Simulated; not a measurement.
# Run report: Si16H7NF4, geometry relaxation (part 1 of 3)

System: Si16H7NF4 (slab, 28 atoms in the cell).
Method: DFT PBE+D3(BJ), scalar-relativistic, plane waves, PAW, no spin polarisation.

The structure derives from an entry of the Crystallography Open Database. The input holds or restrains some coordinates. Forces given for the steps count only the free coordinates. It belongs to a series of runs on one base structure; here: 1 NH3 a cell, tilted, over a hollow H-H-H site.

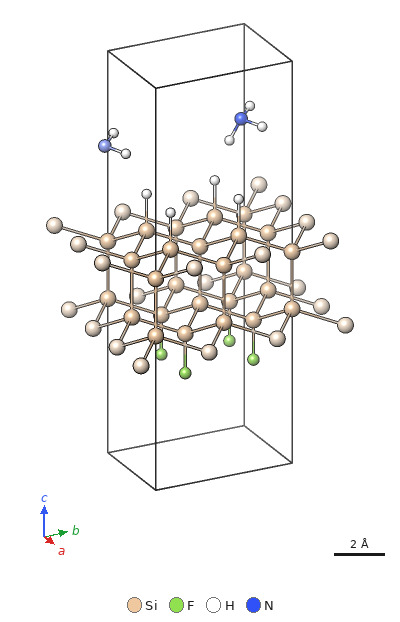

The starting structure (ball-and-stick view of the cell of the calculation, with the vacuum cut short, seen slightly off an axis; neighbours outside the cell are drawn fainter). An atom can appear more than once, as a periodic image.

Key numbers:

```tsv
quantity	value
outcome	converged under the restraints of the input
electrons treated	104
free energy	−13908.8977 eV
work function, top face	3.91 eV
work function, bottom face	6.01 eV
Fermi energy	−1.635 eV
gap on the k-point mesh	1.18 eV
final volume	1335.41 Å³
work function (upper face)	3.91 eV
largest force (length of the vector) at the end, held atoms and coordinates included	0.215 eV/Å
hardware	4 threads of Arm Neoverse V2, 24 GiB of memory available, shared host
wall time	5.2 min (CPU time 20 min)
peak memory	2.5 GiB
```

Warnings of the run: the exchange-correlation potential is rough where the density is thin.

Input file:
```yaml
crystal:
  lattice:
    - [7.6671877214, 0.0, 0.0]
    - [-3.8335938607, 6.6399793423, 0.0]
    - [0.0, 0.0, 26.2308453499]
  atoms:
    - { symbol: Si, position: [0.6666666667, 0.3333333333, 0.3669153575] }
    - { symbol: Si, position: [0.6666666667, 0.8333333333, 0.3669153575] }
    - { symbol: Si, position: [0.1666666667, 0.3333333333, 0.3669153575] }
    - { symbol: Si, position: [0.1666666667, 0.8333333333, 0.3669153575] }
    - { symbol: Si, position: [0.5, 0.5, 0.3967477575] }
    - { symbol: Si, position: [0.5, 0.0, 0.3967477575] }
    - { symbol: Si, position: [0.0, 0.5, 0.3967477575] }
    - { symbol: Si, position: [0.0, 0.0, 0.3967477575] }
    - { symbol: Si, position: [0.0, 0.5, 0.4861438061] }
    - { symbol: Si, position: [0.0, 0.0, 0.4861438061] }
    - { symbol: Si, position: [0.5, 0.5, 0.4861438061] }
    - { symbol: Si, position: [0.5, 0.0, 0.4861438061] }
    - { symbol: Si, position: [0.8333333333, 0.6666666667, 0.5152343658] }
    - { symbol: Si, position: [0.8333333333, 0.1666666667, 0.5152343658] }
    - { symbol: Si, position: [0.3333333333, 0.6666666667, 0.5152343658] }
    - { symbol: Si, position: [0.3333333333, 0.1666666667, 0.5152343658] }
    - { symbol: F, position: [0.6666666667, 0.3333333333, 0.3051910814] }
    - { symbol: F, position: [0.6666666667, 0.8333333333, 0.3051910814] }
    - { symbol: F, position: [0.1666666667, 0.3333333333, 0.3051910814] }
    - { symbol: F, position: [0.1666666667, 0.8333333333, 0.3051910814] }
    - { symbol: H, position: [0.8333333333, 0.6666666667, 0.5725420459] }
    - { symbol: H, position: [0.8333333333, 0.1666666667, 0.5725420459] }
    - { symbol: H, position: [0.3333333333, 0.6666666667, 0.5725420459] }
    - { symbol: H, position: [0.3333333333, 0.1666666667, 0.5725420459] }
    - { symbol: "N", position: [0.2349063863, 0.895366229, 0.6532218705] }
    - { symbol: H, position: [0.1725018292, 0.9812076444, 0.6660845897] }
    - { symbol: H, position: [0.3865690699, 0.9961145634, 0.6455781976] }
    - { symbol: H, position: [0.1666666667, 0.8333333333, 0.6182897138] }
basis:
  ecutwfc: 420
kpoints:
  mp_grid: { grid: [3, 3, 1] }
hamiltonian:
  xc: pbe
  dispersion: d3bj
scf:
  occupations: { method: gaussian, width: 0.05 }
output:
  forces: true
  eigenvalues: true
  write_density: true
  write_potential: true
  elf: true
  volumetric_format: npy
relax:
  adjacent_minimum: "off"
  f_tol: 0.04
  max_steps: 100
  constraints: [{ sites: [0, 1, 2, 3, 4, 5, 6, 7] }]
efield:
  axis: 3
  dipole_correction: true
  ramp_width: 0.04
```

Launched with:
```bash
dft run input.yaml --threads 4 --pin off --max-ram 10240MiB --backend cpu --events-out ev --progress --plain --runs-dir out
```

Log:
```
Engine: dft, aarch64-unknown-linux-gnu
Pseudopotentials: kind: paw
Pseudopotential: Si, paw, valence charge 4, recommended cutoff 420 eV (normal), Si.paw
Pseudopotential: F, paw, valence charge 7, recommended cutoff 420 eV (normal), F.paw
Pseudopotential: H, paw, valence charge 1, recommended cutoff 420 eV (normal), H.paw
Pseudopotential: N, paw, valence charge 5, recommended cutoff 420 eV (normal), N.paw
Functional definition: PBE
  parameter kappa = 0.804
  parameter beta = 0.06672455060314922
  exchange = pbe_x(kappa = kappa, mu = beta*pi^2/3)
  correlation = pbe_c(beta = beta)
Crystal: 28 atoms, lattice volume = 1335.411 Å³
Basis set: ecut = 420 eV, 26073 PW (Γ), exchange–correlation on 108×108×360 points (8 copies of the dense FFT grid, shifted against one another)
Bands: 80, of which v1, the nominal top of the filled ones, is band 52 counted from 1 (51 counted from 0)
Symmetry: 1 space group operations
Space group: P1 (ITA 1), of the structure as read, at distance tolerance 1.1e-4 Å
k-points: 5 of 9 (time reversal used)
Non-local potential: Si, projectors of the file, l = 0: 2, l = 1: 2, l = 2: 2
Non-local potential: F, projectors of the file, l = 0: 2, l = 1: 2, l = 2: 1
Non-local potential: H, projectors of the file, l = 0: 2, l = 1: 1
Non-local potential: N, projectors of the file, l = 0: 2, l = 1: 2, l = 2: 1
PAW form: soft (Blöchl's): semilocal exchange-correlation on the pseudo side does not see the compensation charge
PAW one-centre angular grid: Si, 110 points (default); XC on 64 Gauss nodes
PAW one-centre angular grid: F, 110 points (default); XC on 64 Gauss nodes
PAW one-centre angular grid: H, 110 points (default); XC on 64 Gauss nodes
PAW one-centre angular grid: N, 110 points (default); XC on 64 Gauss nodes
Initial density: superposition of atomic densities (neutral atoms: chi_scale 0, normalization atom), corrected by the library's trained network
Initial wavefunctions: pseudopotential atomic-orbital guess
Functional: x = pbe(κ = 0.804, μ = 0.2195149727645171), c = pbe(β = 0.06672455060314922)
SCF iter   1: F=—  HF=-13908.898719 eV  |F-HF|=—  |Δ(HF+E_count)|=         —  Δρ=2.08e-3  dr2=4.02e-1  ethr=1.77e-3  p=0.465 e·Å  D=6.30e-2 V/Å  ΔV_dip=-1.65 eV  dr2_dipole=4.12e-2  V_vac-E_F(+/−)=3.89/5.54 eV  ⟨swp⟩=8.2  Hψ=2215  notcnv=0  defer=29
efield: sawtooth ramp at fractional position 0.9656 (placed from the atoms, in the widest stretch of the axis that holds none; the zero of the levels goes with the place), width 0.0400; the density the first Hamiltonian is built on has a dipole p = 0.465 e·Å; the dipole correction subtracts the counter field D = 6.30e-2 V/Å, which shifts the + side's vacuum level by -1.65 eV against the − side's; the planar-averaged density in the ramp window peaks in size at 4.6e-6 e/Å³
preconditioner: auto → Resta (q_TF=auto, 1.783 Å⁻¹)  ε∞=2.2  [insulator: Δε(μ)=1.146 eV  Ē_g=8.930 eV  σ=0.050 eV  W_gap=1.00  n_scr=122 (ndim 8)  ℏωp=9.9 eV  f_vac=0.628  D(μ)=0.00/eV (n_scr^D=0)  ε∞_Penn≈2.2  vacuum switching on, ρ_ref=5.8e-3 e/Å³]
SCF iter   2: F=—  HF=-13908.845527 eV  |F-HF|=—  |Δ(HF+E_count)|=   5.32e-2  Δρ=1.21e-3  dr2=1.18e-1  ethr=3.86e-4  p=0.289 e·Å  D=3.91e-2 V/Å  ΔV_dip=-1.03 eV  dr2_dipole=3.07e-2  V_vac-E_F(+/−)=4.62/5.65 eV  ⟨swp⟩=3.2  Hψ=579  notcnv=0  defer=117
SCF iter   3: F=—  HF=-13908.828550 eV  |F-HF|=—  |Δ(HF+E_count)|=   1.70e-2  Δρ=6.16e-4  dr2=1.09e-2  ethr=1.13e-4  p=0.393 e·Å  D=5.33e-2 V/Å  ΔV_dip=-1.40 eV  dr2_dipole=6.10e-4  V_vac-E_F(+/−)=4.44/5.83 eV  ⟨swp⟩=2.8  Hψ=431  notcnv=0  defer=117
SCF iter   4: F=—  HF=-13908.830458 eV  |F-HF|=—  |Δ(HF+E_count)|=   1.91e-3  Δρ=2.89e-4  dr2=2.53e-3  ethr=1.05e-5  p=0.382 e·Å  D=5.18e-2 V/Å  ΔV_dip=-1.36 eV  dr2_dipole=1.24e-4  V_vac-E_F(+/−)=4.54/5.90 eV  ⟨swp⟩=2.2  Hψ=595  notcnv=0  defer=117
SCF iter   5: F=—  HF=-13908.831365 eV  |F-HF|=—  |Δ(HF+E_count)|=   9.07e-4  Δρ=1.22e-4  dr2=2.24e-4  ethr=2.43e-6  p=0.394 e·Å  D=5.34e-2 V/Å  ΔV_dip=-1.40 eV  dr2_dipole=2.28e-6  V_vac-E_F(+/−)=4.59/6.00 eV  ⟨swp⟩=2.0  Hψ=509  notcnv=0  defer=117
SCF iter   6: F=-13908.831402 eV  HF=-13908.831385 eV  |F-HF|=1.70e-5  |Δ(HF+E_count)|=   2.03e-5  Δρ=4.85e-5  dr2=2.21e-5  ethr=3.85e-8  p=0.396 e·Å  D=5.36e-2 V/Å  ΔV_dip=-1.41 eV  dr2_dipole=7.60e-7  V_vac-E_F(+/−)=4.60/6.01 eV  ⟨swp⟩=27.0  Hψ=5268  notcnv=0
SCF 1 converged in 6 iterations: F = -13908.831402 eV  dr2 = 2.21e-5
  greatest PAW one-centre occupation: 0.933 electrons in one spin orbital (limit 2), on the F atom at site 18 (counted from 0), in its partial waves of l = 0
relax step   1: F+E_penalty+E_count = -13908.83140227 eV  Δ(F+E_penalty+E_count) = +0.000e0 eV  max|allowed force component| = 7.693e-1 eV/Å  Δτ_max = 0.0000 Å  (6 SCF iters, dr2 threshold 4.00e-5 eV, accepted)
Initial density: handed on by an earlier stage of this run
Initial wavefunctions: those handed on with the density
iter 1 solved again at ethr=2.38e-4 eV; its pass at ethr=3.10e-3 eV (dr2=2.48e-1 eV) is discarded
SCF iter   1: F=—  HF=-13908.889890 eV  |F-HF|=—  |Δ(HF+E_count)|=         —  Δρ=7.07e-3  dr2=2.56e-1  ethr=2.38e-4  p=0.396 e·Å  D=5.36e-2 V/Å  ΔV_dip=-1.41 eV  dr2_dipole=8.79e-5  V_vac-E_F(+/−)=4.60/6.01 eV  ⟨swp⟩=1.6  Hψ=1411  notcnv=0  defer=114
efield: sawtooth ramp at fractional position 0.9656 (handed on by an earlier solve), width 0.0400; the density the first Hamiltonian is built on has a dipole p = 0.396 e·Å; the dipole correction subtracts the counter field D = 5.36e-2 V/Å, which shifts the + side's vacuum level by -1.41 eV against the − side's; the planar-averaged density in the ramp window peaks in size at 1.2e-6 e/Å³
preconditioner: auto → Resta (q_TF=auto, 1.783 Å⁻¹)  ε∞=2.2  [insulator: Δε(μ)=1.176 eV  Ē_g=9.186 eV  σ=0.050 eV  W_gap=1.00  n_scr=122 (ndim 8)  ℏωp=10.0 eV  f_vac=0.628  D(μ)=0.00/eV (n_scr^D=0)  ε∞_Penn≈2.2  vacuum switching on, ρ_ref=6.1e-3 e/Å³]
SCF iter   2: F=—  HF=-13908.866390 eV  |F-HF|=—  |Δ(HF+E_count)|=   2.35e-2  Δρ=3.53e-3  dr2=4.87e-2  ethr=2.38e-4  p=0.383 e·Å  D=5.18e-2 V/Å  ΔV_dip=-1.36 eV  dr2_dipole=4.48e-6  V_vac-E_F(+/−)=4.65/6.01 eV  ⟨swp⟩=2.0  Hψ=513  notcnv=0  defer=114
SCF iter   3: F=—  HF=-13908.871366 eV  |F-HF|=—  |Δ(HF+E_count)|=   4.98e-3  Δρ=1.08e-3  dr2=1.07e-2  ethr=4.68e-5  p=0.391 e·Å  D=5.30e-2 V/Å  ΔV_dip=-1.39 eV  dr2_dipole=9.94e-6  V_vac-E_F(+/−)=4.62/6.01 eV  ⟨swp⟩=2.0  Hψ=684  notcnv=0  defer=115
SCF iter   4: F=—  HF=-13908.870375 eV  |F-HF|=—  |Δ(HF+E_count)|=   9.91e-4  Δρ=1.53e-4  dr2=2.06e-4  ethr=1.03e-5  p=0.390 e·Å  D=5.28e-2 V/Å  ΔV_dip=-1.39 eV  dr2_dipole=7.15e-6  V_vac-E_F(+/−)=4.63/6.01 eV  ⟨swp⟩=3.0  Hψ=518  notcnv=0  defer=115
SCF iter   5: F=—  HF=-13908.870434 eV  |F-HF|=—  |Δ(HF+E_count)|=   5.91e-5  Δρ=3.31e-5  dr2=8.42e-5  ethr=1.98e-7  p=0.396 e·Å  D=5.37e-2 V/Å  ΔV_dip=-1.41 eV  dr2_dipole=2.04e-5  V_vac-E_F(+/−)=4.61/6.02 eV  ⟨swp⟩=2.2  Hψ=524  notcnv=0  defer=115
SCF iter   6: F=-13908.870418 eV  HF=-13908.870423 eV  |F-HF|=4.96e-6  |Δ(HF+E_count)|=   1.13e-5  Δρ=1.74e-5  dr2=7.92e-6  ethr=3.56e-8  p=0.394 e·Å  D=5.33e-2 V/Å  ΔV_dip=-1.40 eV  dr2_dipole=1.58e-6  V_vac-E_F(+/−)=4.61/6.01 eV  ⟨swp⟩=22.6  Hψ=4788  notcnv=0
SCF 2 converged in 6 iterations: F = -13908.870418 eV  dr2 = 7.92e-6
relax step   2: F+E_penalty+E_count = -13908.87041828 eV  Δ(F+E_penalty+E_count) = -3.902e-2 eV  max|allowed force component| = 3.078e-1 eV/Å  Δτ_max = 0.1950 Å  (6 SCF iters, dr2 threshold 3.70e-5 eV, accepted)
[... from here on the SCF iterations and repeated set-up lines of each step are left out, up to the last step ...]
SCF 3 converged in 6 iterations: F = -13908.877061 eV  dr2 = 4.46e-6
relax step   3: F+E_penalty+E_count = -13908.87706066 eV  Δ(F+E_penalty+E_count) = -6.642e-3 eV  max|allowed force component| = 1.841e-1 eV/Å  Δτ_max = 0.1623 Å  (6 SCF iters, dr2 threshold 5.92e-6 eV, accepted)
SCF 4 converged in 7 iterations: F = -13908.879585 eV  dr2 = 3.38e-7
relax step   4: F+E_penalty+E_count = -13908.87958538 eV  Δ(F+E_penalty+E_count) = -2.525e-3 eV  max|allowed force component| = 3.585e-1 eV/Å  Δτ_max = 0.1854 Å  (7 SCF iters, dr2 threshold 5.43e-6 eV, accepted)
SCF 5 converged in 6 iterations: F = -13908.881600 eV  dr2 = 1.85e-6
relax step   5: F+E_penalty+E_count = -13908.88159974 eV  Δ(F+E_penalty+E_count) = -2.014e-3 eV  max|allowed force component| = 4.119e-1 eV/Å  Δτ_max = 0.1227 Å  (6 SCF iters, dr2 threshold 4.60e-5 eV, accepted)
SCF 6 converged in 5 iterations: F = -13908.883195 eV  dr2 = 8.56e-5
relax step   6: F+E_penalty+E_count = -13908.88319475 eV  Δ(F+E_penalty+E_count) = -1.595e-3 eV  max|allowed force component| = 1.946e-1 eV/Å  Δτ_max = 0.2000 Å  (5 SCF iters, dr2 threshold 1.00e-4 eV, accepted)
SCF 7 converged in 6 iterations: F = -13908.889034 eV  dr2 = 5.12e-6
relax step   7: F+E_penalty+E_count = -13908.88903416 eV  Δ(F+E_penalty+E_count) = -5.839e-3 eV  max|allowed force component| = 1.304e-1 eV/Å  Δτ_max = 0.2000 Å  (6 SCF iters, dr2 threshold 8.44e-6 eV, accepted)
SCF 8 converged in 5 iterations: F = -13908.893424 eV  dr2 = 2.04e-6
relax step   8: F+E_penalty+E_count = -13908.89342418 eV  Δ(F+E_penalty+E_count) = -4.390e-3 eV  max|allowed force component| = 2.405e-2 eV/Å  Δτ_max = 0.1030 Å  (5 SCF iters, dr2 threshold 3.79e-6 eV, accepted)
SCF 9 converged in 4 iterations: F = -13908.893425 eV  dr2 = 9.80e-9
relax step   9: F+E_penalty+E_count = -13908.89342482 eV  Δ(F+E_penalty+E_count) = -6.420e-7 eV  max|allowed force component| = 2.393e-2 eV/Å  Δτ_max = 0.0000 Å  (4 SCF iters, accepted)
SCF 10 converged in 9 iterations: F = -13908.883030 eV  dr2 = 6.73e-9
relax step  10: F+E_penalty+E_count = -13908.88302953 eV  Δ(F+E_penalty+E_count) = +1.040e-2 eV  max|allowed force component| = 5.639e-1 eV/Å  Δτ_max = 0.1913 Å  (9 SCF iters, rejected (line search))
SCF 11 converged in 8 iterations: F = -13908.894658 eV  dr2 = 6.55e-8
relax step  11: F+E_penalty+E_count = -13908.89465750 eV  Δ(F+E_penalty+E_count) = -1.233e-3 eV  max|allowed force component| = 4.851e-2 eV/Å  Δτ_max = 0.0933 Å  (8 SCF iters, accepted)
SCF 12 converged in 5 iterations: F = -13908.895281 eV  dr2 = 1.51e-6
relax step  12: F+E_penalty+E_count = -13908.89528112 eV  Δ(F+E_penalty+E_count) = -6.236e-4 eV  max|allowed force component| = 1.184e-1 eV/Å  Δτ_max = 0.0975 Å  (5 SCF iters, dr2 threshold 2.33e-6 eV, accepted)
SCF 13 converged in 4 iterations: F = -13908.896151 eV  dr2 = 1.37e-5
relax step  13: F+E_penalty+E_count = -13908.89615076 eV  Δ(F+E_penalty+E_count) = -8.696e-4 eV  max|allowed force component| = 5.859e-2 eV/Å  Δτ_max = 0.0436 Å  (4 SCF iters, dr2 threshold 1.40e-5 eV, accepted)
SCF 14 converged in 7 iterations: F = -13908.896565 eV  dr2 = 4.39e-8
relax step  14: F+E_penalty+E_count = -13908.89656463 eV  Δ(F+E_penalty+E_count) = -4.139e-4 eV  max|allowed force component| = 2.065e-2 eV/Å  Δτ_max = 0.0440 Å  (7 SCF iters, accepted)
SCF 15 converged in 7 iterations: F = -13908.896885 eV  dr2 = 3.63e-8
relax step  15: F+E_penalty+E_count = -13908.89688512 eV  Δ(F+E_penalty+E_count) = -3.205e-4 eV  max|allowed force component| = 1.040e-1 eV/Å  Δτ_max = 0.0752 Å  (7 SCF iters, accepted)
SCF 16 converged in 6 iterations: F = -13908.897252 eV  dr2 = 7.80e-8
relax step  16: F+E_penalty+E_count = -13908.89725156 eV  Δ(F+E_penalty+E_count) = -3.664e-4 eV  max|allowed force component| = 5.287e-2 eV/Å  Δτ_max = 0.0225 Å  (6 SCF iters, accepted)
SCF 17 converged in 6 iterations: F = -13908.897513 eV  dr2 = 7.55e-8
relax step  17: F+E_penalty+E_count = -13908.89751305 eV  Δ(F+E_penalty+E_count) = -2.615e-4 eV  max|allowed force component| = 2.664e-2 eV/Å  Δτ_max = 0.0263 Å  (6 SCF iters, accepted)
```
